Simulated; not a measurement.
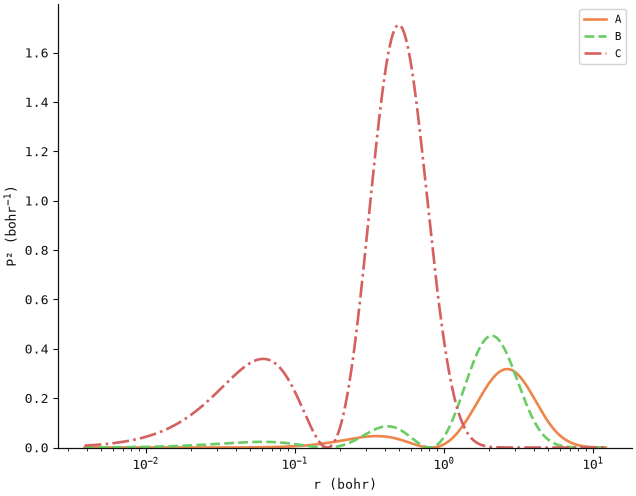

A free Al atom in the configuration [Ne] 3s2 3p1 (high spin). The calculation used the in-house radial solver at this level: scalar-relativistic Kohn-Sham, PBEsol, spin-polarised, spherical densities, point nucleus.

```
Z 13
configuration [Ne] 3s2 3p1
relativity scalar-relativistic
functional pbe_sol,pbe_sol
spin polarised
nucleus point
c 137.035999084
```

Launched within a batch that task.json describes:
```bash
python run_ks.py task.json out
```

The plot shows the radial probability densities P² of 3s up, 3p up and 2s up.

**Which curve belongs to which orbital?**

A is 3p up; B is 3s up; C is 2s up. 2s up: outer maximum at 0.497 bohr, ⟨r⟩ = 0.627 bohr, 1 node, eigenvalue −107.8 eV; 3s up: outer maximum at 2.10 bohr, ⟨r⟩ = 2.55 bohr, 2 nodes, eigenvalue −8.01 eV; 3p up: outer maximum at 2.66 bohr, ⟨r⟩ = 3.39 bohr, 1 node, eigenvalue −2.98 eV.

Cost: the run behind this took 0.17 s of wall time on one thread (processor not recorded).
